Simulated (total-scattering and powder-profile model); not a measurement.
# ZnP₂: one structure, two pair distribution functions

ZnP₂, tetragonal, space group P4₁2₁2 (No. 92), a = 5.080 Å and c = 18.590 Å. Both functions were computed from this structure, cut at Q = 27 Å⁻¹.

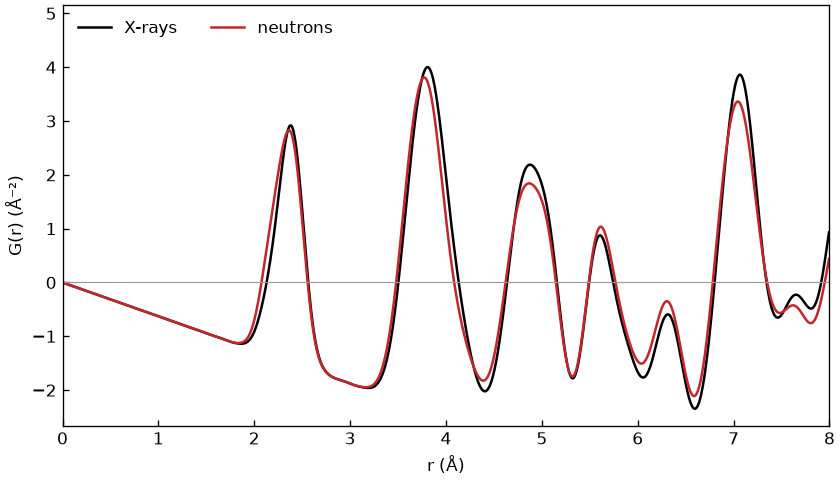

Every pair of atoms contributes at the same distance to both curves, but not with the same weight, since it counts by the product of what both atoms scatter. Zn–Zn pairs, nearest at 3.89 Å, have a weight of 2.25 with X-rays and 1.14 with neutrons (1 would be a pair of average scatterers). X-rays weigh atoms by their electrons (Zn 30 and P 15), neutrons by nuclear scattering lengths (Zn 5.7 fm and P 5.1 fm).
